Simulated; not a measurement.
**Run report: C$_{4}$H$_{9}$B, geometry relaxation**

- system: C$_{4}$H$_{9}$B
- method: RKS PBE0-D4/def2-SVP

The input holds or restrains some coordinates.

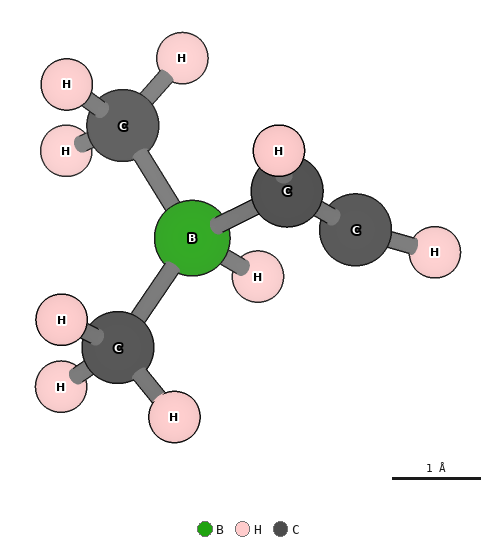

**Figure 1.** The input geometry (ball-and-stick view, seen at a tilt). Bond lengths as drawn: B–C 1.62 to 1.67 Å, B–H 1.23 Å, C–C 1.26 Å and C–H 1.06 to 1.09 Å.

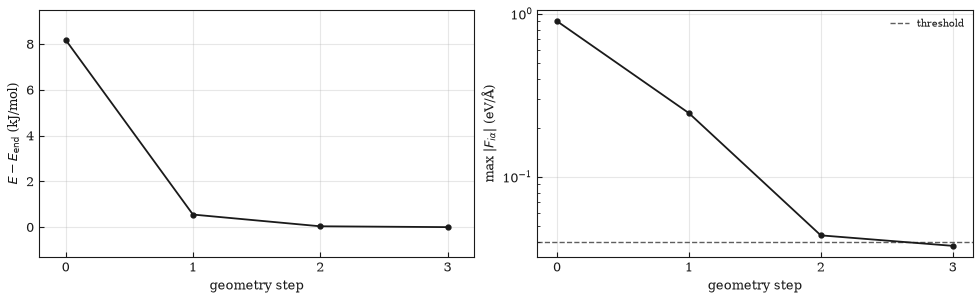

**Figure 2.** Progress of the restrained relaxation, step by step (the first geometry is step 0 here and step 1 in the log).

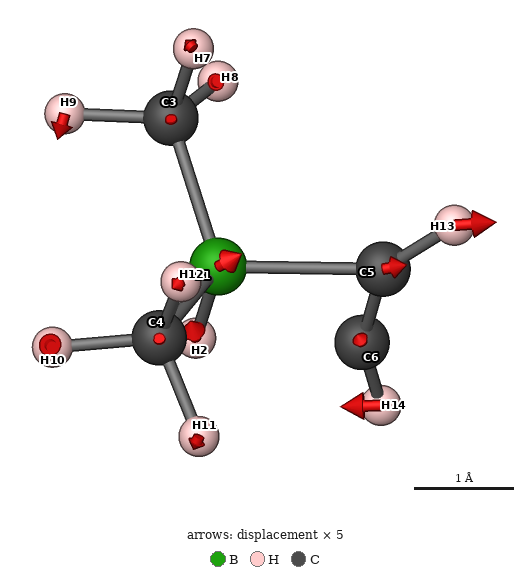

**Figure 3.** The starting structure with the displacements as red arrows, magnified 5 times (ball-and-stick view, seen at a tilt). The two geometries are laid on each other by the best rigid fit. After 3 geometry steps the energy has fallen by 8.18 kJ/mol. Largest force component: 0.9 eV/Å at the start, 0.038 eV/Å at the end. The atom that moves furthest after the best rigid fit is H13 (0.088 Å). Largest moves by element: H 0.088 Å, B 0.068 Å, C 0.053 Å. Among the contacts that change: C5–H13 1.059 → 1.083 Å, C3–H7 1.088 → 1.104 Å, B1–C3 1.624 → 1.616 Å. Among the angles that change: H2–B1–C3 108.1° → 104.3°, C3–B1–C5 108.7° → 111.0°. (Atoms are counted from 1 in the order of the input.)

The input and output of the run follow.

### Input file
```yaml
crystal:
  periodic: [false, false, false]
  atoms:
    - {symbol: B, position_ang: [-0.102700, -0.157700, 0.062800]}
    - {symbol: H, position_ang: [-1.059300, -0.632700, 0.673900]}
    - {symbol: C, position_ang: [1.256900, -0.588300, 0.839900]}
    - {symbol: C, position_ang: [-0.274900, -0.526300, -1.509600]}
    - {symbol: C, position_ang: [-0.333600, 1.489100, 0.256900]}
    - {symbol: C, position_ang: [-1.316200, 1.023000, 0.885200]}
    - {symbol: H, position_ang: [2.138200, -0.149100, 0.377400]}
    - {symbol: H, position_ang: [1.253000, -0.278700, 1.883500]}
    - {symbol: H, position_ang: [1.396600, -1.667200, 0.824900]}
    - {symbol: H, position_ang: [-0.230600, -1.601300, -1.671200]}
    - {symbol: H, position_ang: [-1.223600, -0.178700, -1.914800]}
    - {symbol: H, position_ang: [0.514400, -0.083300, -2.113100]}
    - {symbol: H, position_ang: [0.184900, 2.357500, -0.058300]}
    - {symbol: H, position_ang: [-2.203000, 0.993700, 1.462600]}
basis:
  gaussian: {orbitals: def2-SVP}
hamiltonian: {xc: pbe0, dispersion: d4}
relax: {f_tol: 0.04, max_steps: 150, escape_saddle: false, constraints: [{distance: [0, 4]}, {distance: [1, 5]}, {distance: [0, 1]}]}
```

Launched with:
```bash
dft run in.yaml --threads 8 --pin off --events-out ev --progress --plain --max-ram 19148MiB
```

### Output
```
Functional definition: PBE0
  name "PBE0"
  cite "Adamo & Barone, J. Chem. Phys. 110, 6158 (1999) doi:10.1063/1.478522"
  cite "Perdew, Burke & Ernzerhof, Phys. Rev. Lett. 77, 3865 (1996) doi:10.1103/PhysRevLett.77.3865"
  parent pbe
  parameter a = 0.25
  parameter kappa = 0.804
  parameter beta = 0.06672455060314922
  exchange = (1 - a)*pbe_x(kappa = kappa, mu = beta*pi^2/3) + a*exact_x
  correlation = pbe_c(beta = beta)
1319 factors; integrals over basis functions are off by at most 3.2e-4 eV
mean field evaluation 1: about -4948.9397 eV, gradient 6.1e1 eV
mean field evaluation 2: about -4943.5894 eV, gradient 7.5e1 eV
mean field evaluation 4: about -4958.5222 eV, gradient 3.8e0 eV
mean field evaluation 8: about -4958.6010 eV, gradient 1.0e-1 eV
mean field -4958.60105211 eV, -182.2252276044 hartree, gradient 2.6e-5 eV, S^2 0.000000; 0 other end points of the search recorded, 0 dependent functions left out
the calculation of the forces begins
reference -4958.60107881 eV, -182.2252285856 hartree; 19, 19 occupied and 96, 96 virtual orbitals, 1319 factors
relax step   1: F+E_penalty+E_count = -4958.82516014 eV  Δ(F+E_penalty+E_count) = +0.000e0 eV  max|allowed force component| = 9.006e-1 eV/Å  Δτ_max = 0.0000 Å  (26 SCF iters, accepted)
  distance B 0 - C 4 held at 1.674198 Å   reaction = +2.8758e-1 eV/Å
  distance H 1 - C 5 held at 1.688783 Å   reaction = +7.1736e-1 eV/Å
  distance B 0 - H 1 held at 1.230509 Å   reaction = -1.4225e0 eV/Å
these checks for a lower state are left out or cut short: starts, cluster_reference, orbital_swaps, neighbouring_geometries, increment
1319 factors; integrals over basis functions are off by at most 3.5e-4 eV
mean field evaluation 16: about -4958.5897 eV, gradient 3.8e0 eV
mean field -4958.68023391 eV, -182.2281374819 hartree, gradient 1.0e-5 eV, S^2 0.000000; 0 other end points of the search recorded, 0 dependent functions left out
the calculation of the forces begins
reference -4958.68026071 eV, -182.2281384669 hartree; 19, 19 occupied and 96, 96 virtual orbitals, 1319 factors
relax step   2: F+E_penalty+E_count = -4958.90427187 eV  Δ(F+E_penalty+E_count) = -7.911e-2 eV  max|allowed force component| = 2.457e-1 eV/Å  Δτ_max = 0.0659 Å  (29 SCF iters, accepted)
  distance B 0 - C 4 held at 1.674198 Å   reaction = +6.2855e-2 eV/Å
  distance H 1 - C 5 held at 1.688783 Å   reaction = +8.0228e-1 eV/Å
  distance B 0 - H 1 held at 1.230509 Å   reaction = -1.1896e0 eV/Å
these checks for a lower state are left out or cut short: starts, cluster_reference, orbital_swaps, neighbouring_geometries, increment
1319 factors; integrals over basis functions are off by at most 3.5e-4 eV
mean field -4958.68552697 eV, -182.2283319983 hartree, gradient 2.2e-5 eV, S^2 0.000000; 0 other end points of the search recorded, 0 dependent functions left out
the calculation of the forces begins
reference -4958.68555371 eV, -182.2283329811 hartree; 19, 19 occupied and 96, 96 virtual orbitals, 1319 factors
relax step   3: F+E_penalty+E_count = -4958.90958367 eV  Δ(F+E_penalty+E_count) = -5.312e-3 eV  max|allowed force component| = 4.367e-2 eV/Å  Δτ_max = 0.0255 Å  (29 SCF iters, accepted)
  distance B 0 - C 4 held at 1.674198 Å   reaction = -2.4108e-2 eV/Å
  distance H 1 - C 5 held at 1.688783 Å   reaction = +8.1738e-1 eV/Å
  distance B 0 - H 1 held at 1.230509 Å   reaction = -1.1965e0 eV/Å
these checks for a lower state are left out or cut short: starts, cluster_reference, orbital_swaps, neighbouring_geometries, increment
1319 factors; integrals over basis functions are off by at most 3.5e-4 eV
mean field evaluation 32: about -4958.6859 eV, gradient 3.1e-4 eV
mean field -4958.68587603 eV, -182.2283448261 hartree, gradient 2.0e-5 eV, S^2 0.000000; 0 other end points of the search recorded, 0 dependent functions left out
the calculation of the forces begins
reference -4958.68590276 eV, -182.2283458083 hartree; 19, 19 occupied and 96, 96 virtual orbitals, 1319 factors
relax step   4: F+E_penalty+E_count = -4958.90996429 eV  Δ(F+E_penalty+E_count) = -3.806e-4 eV  max|allowed force component| = 3.765e-2 eV/Å  Δτ_max = 0.0071 Å  (23 SCF iters, accepted)
  distance B 0 - C 4 held at 1.674198 Å   reaction = -7.4430e-3 eV/Å
  distance H 1 - C 5 held at 1.688783 Å   reaction = +8.1165e-1 eV/Å
  distance B 0 - H 1 held at 1.230509 Å   reaction = -1.1796e0 eV/Å
1319 factors; integrals over basis functions are off by at most 3.5e-4 eV
mean field -4958.68587603 eV, -182.2283448261 hartree, gradient 2.0e-5 eV, S^2 0.000000; 1 other end points of the search recorded, 0 dependent functions left out
the calculation of the forces begins
reference -4958.68590276 eV, -182.2283458083 hartree; 19, 19 occupied and 96, 96 virtual orbitals, 1319 factors
Total energy: -4958.90999101 eV, -182.2365808999 hartree
Atom 0 at    -0.072720    -0.099867     0.044789 Å, force     0.892543     0.523072    -0.568169 eV/Å
Atom 1 at    -1.009104    -0.630445     0.641298 Å, force    -1.031101     0.281626     0.679701 eV/Å
Atom 2 at     1.241683    -0.590098     0.847008 Å, force     0.004168    -0.000165    -0.006828 eV/Å
Atom 3 at    -0.287601    -0.528214    -1.498547 Å, force     0.007947    -0.000346    -0.001041 eV/Å
Atom 4 at    -0.327031     1.541637     0.253903 Å, force    -0.038784     0.021574     0.025891 eV/Å
Atom 5 at    -1.293203     1.018481     0.870036 Å, force     0.146797    -0.792862    -0.116583 eV/Å
Atom 6 at     2.153853    -0.166696     0.391709 Å, force    -0.005581    -0.005289     0.003664 eV/Å
Atom 7 at     1.240542    -0.295688     1.909002 Å, force    -0.000076    -0.001272    -0.006620 eV/Å
Atom 8 at     1.347221    -1.686867     0.807343 Å, force     0.003223     0.003694     0.003556 eV/Å
Atom 9 at    -0.235109    -1.622830    -1.619688 Å, force    -0.001870     0.003915    -0.004255 eV/Å
Atom 10 at    -1.252259    -0.194882    -1.914279 Å, force     0.005982    -0.001507     0.002677 eV/Å
Atom 11 at     0.507222    -0.100006    -2.133775 Å, force    -0.005727    -0.005296     0.003439 eV/Å
Atom 12 at     0.183503     2.445851    -0.055088 Å, force     0.012481    -0.027013    -0.008879 eV/Å
Atom 13 at    -2.196898     0.909625     1.456389 Å, force     0.009999    -0.000130    -0.006552 eV/Å
Dipole moment:    -0.293310     0.338220     0.200167 e Å
```

### Trajectory as extended XYZ (Å, eV, eV/Å), 4 frames, from step=1 to step=4
```
14
Properties=species:S:1:pos:R:3:forces:R:3 step=1 energy=-4958.82516
B    -0.1027   -0.1577    0.0628    1.2121   0.8287  -0.7690
H    -1.0593   -0.6327    0.6739   -1.0160  -0.0046   0.6624
C     1.2569   -0.5883    0.8399   -0.7519   0.0353  -0.0437
C    -0.2749   -0.5263   -1.5096   -0.2641   0.0166   0.7077
C    -0.3336    1.4891    0.2569   -0.3753  -0.4075   0.2333
C    -1.3162    1.0230    0.8852    1.0098  -0.6954  -0.6767
H     2.1382   -0.1491    0.3774    0.3524   0.2508  -0.2950
H     1.2530   -0.2787    1.8835    0.0260   0.1199   0.4639
H     1.3966   -1.6672    0.8249    0.0538  -0.5082  -0.0236
H    -0.2306   -1.6013   -1.6712    0.0311  -0.5084  -0.0586
H    -1.2236   -0.1787   -1.9148   -0.4095   0.1373  -0.2060
H     0.5144   -0.0833   -2.1131    0.4182   0.2488  -0.1947
H     0.1849    2.3575   -0.0583    0.5284   0.7497  -0.3246
H    -2.2030    0.9937    1.4626   -0.8149  -0.2629   0.5244
14
Properties=species:S:1:pos:R:3:forces:R:3 step=2 energy=-4958.90427
B    -0.0749   -0.1173    0.0458    0.8593   0.5881  -0.5450
H    -1.0176   -0.6313    0.6468   -1.0526   0.2300   0.6923
C     1.2458   -0.5923    0.8538   -0.2159   0.0169  -0.1169
C    -0.2922   -0.5301   -1.5052    0.0199   0.0074   0.2457
C    -0.3219    1.5260    0.2502   -0.0650  -0.0396   0.0414
C    -1.2933    1.0197    0.8701    0.2434  -0.8105  -0.1800
H     2.1410   -0.1497    0.3951    0.1535   0.0337  -0.0391
H     1.2389   -0.2989    1.9127   -0.0072   0.0394   0.0830
H     1.3696   -1.6839    0.8146    0.0169  -0.1032  -0.0144
H    -0.2325   -1.6190   -1.6430    0.0175  -0.1035  -0.0136
H    -1.2564   -0.1981   -1.9144   -0.0776   0.0422  -0.0254
H     0.4993   -0.0831   -2.1228    0.0986   0.0361  -0.1236
H     0.1897    2.4232   -0.0597    0.1178   0.1305  -0.0734
H    -2.1954    0.9348    1.4561   -0.1085  -0.0676   0.0689
14
Properties=species:S:1:pos:R:3:forces:R:3 step=3 energy=-4958.90958
B    -0.0736   -0.0997    0.0454    0.9182   0.5031  -0.5854
H    -1.0109   -0.6279    0.6425   -1.0382   0.2795   0.6843
C     1.2418   -0.5925    0.8449   -0.0180   0.0217   0.0046
C    -0.2857   -0.5307   -1.4979   -0.0109   0.0214   0.0155
C    -0.3265    1.5422    0.2536   -0.0346   0.0287   0.0232
C    -1.2938    1.0213    0.8705    0.1421  -0.8046  -0.1139
H     2.1523   -0.1633    0.3914   -0.0070  -0.0139   0.0122
H     1.2363   -0.3011    1.9076    0.0194  -0.0041   0.0038
H     1.3500   -1.6891    0.8017   -0.0010   0.0160  -0.0001
H    -0.2288   -1.6252   -1.6200    0.0001   0.0160   0.0016
H    -1.2528   -0.2005   -1.9100    0.0042  -0.0035  -0.0195
H     0.5070   -0.0966   -2.1321   -0.0143  -0.0137   0.0010
H     0.1834    2.4475   -0.0550    0.0059  -0.0437  -0.0049
H    -2.1984    0.9155    1.4575    0.0342  -0.0030  -0.0224
14
Properties=species:S:1:pos:R:3:forces:R:3 step=4 energy=-4958.90996
B    -0.0727   -0.0999    0.0448    0.8925   0.5231  -0.5682
H    -1.0091   -0.6304    0.6413   -1.0311   0.2816   0.6797
C     1.2417   -0.5901    0.8470    0.0042  -0.0002  -0.0068
C    -0.2876   -0.5282   -1.4985    0.0079  -0.0003  -0.0010
C    -0.3270    1.5416    0.2539   -0.0388   0.0216   0.0259
C    -1.2932    1.0185    0.8700    0.1468  -0.7929  -0.1166
H     2.1539   -0.1667    0.3917   -0.0056  -0.0053   0.0037
H     1.2405   -0.2957    1.9090   -0.0001  -0.0013  -0.0066
H     1.3472   -1.6869    0.8073    0.0032   0.0037   0.0036
H    -0.2351   -1.6228   -1.6197   -0.0019   0.0039  -0.0043
H    -1.2523   -0.1949   -1.9143    0.0060  -0.0015   0.0027
H     0.5072   -0.1000   -2.1338   -0.0057  -0.0053   0.0034
H     0.1835    2.4459   -0.0551    0.0125  -0.0270  -0.0089
H    -2.1969    0.9096    1.4564    0.0100  -0.0001  -0.0066
```

### Key numbers

```tsv
quantity	value
outcome	converged under the restraints of the input
total energy	−4958.9100 eV
mean-field energy	−4958.6859 eV
dispersion energy	−0.2241 eV
SCF solution under orbital rotations	stable
largest force (length of the vector) at the end, held atoms and coordinates included	1.267 eV/Å
dipole moment	2.36 D
hardware	8 threads of Intel Xeon, 63 GiB of memory available, shared host
wall time	2.6 s (CPU time 17 s)
peak memory	0.29 GiB
```
